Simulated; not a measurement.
# Phonon dispersion of Co by PBEsol and PBE

Cobalt (Co, space group P6₃/mmc, No. 194). Each set was computed at the lattice constants that its functional gives at zero pressure. Both runs share their settings: phonons by linear response on a 4 × 4 × 4 mesh of wavevectors (a plane-wave cutoff of 420 eV and 24 × 24 × 12 k-points).

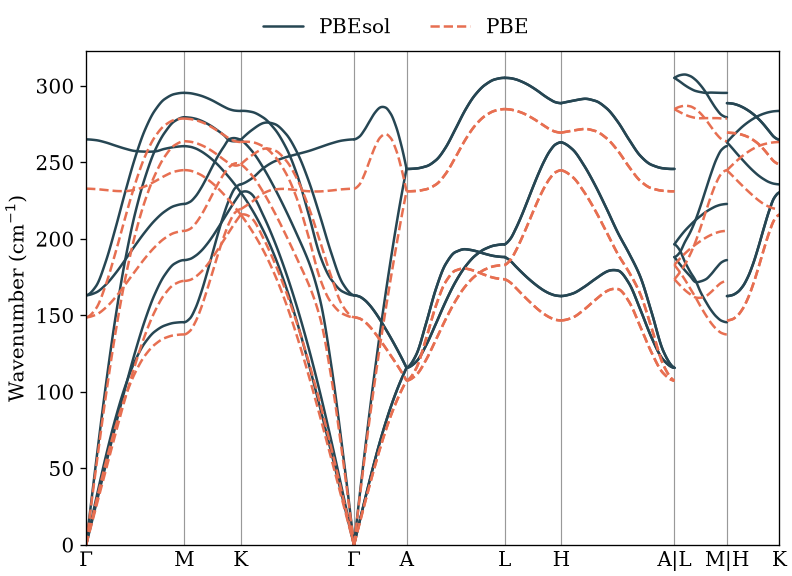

| functional | lattice constants | highest frequency on the path |
| --- | --- | --- |
| PBEsol | a = 2.457 Å and c = 3.969 Å | 308 cm⁻¹ |
| PBE | a = 2.494 Å and c = 4.033 Å | 287 cm⁻¹ |

PBEsol has the smaller cell and the higher top frequency, PBE the larger cell and the lower: 4.7 % more volume goes with a top frequency 6.6 % lower. At L the lowest branch lies at 188 cm⁻¹ (PBEsol) and 174 cm⁻¹ (PBE).

The run is spin-polarised and ferromagnetic; other magnetic orders weren't compared here.

Measured cost of the runs behind these results (DFPT phonons, Co, 2 atoms, k-mesh 24×24×12, cutoff 420 eV, q-mesh 4×4×4), on shared hosts:

| level | hardware | wall time |
| --- | --- | --- |
| PBEsol, spin-polarised | 8 threads of Arm Neoverse V1 | 22 min |
| PBE, spin-polarised | 8 threads of Intel Xeon at 2.70GHz | 21 min |
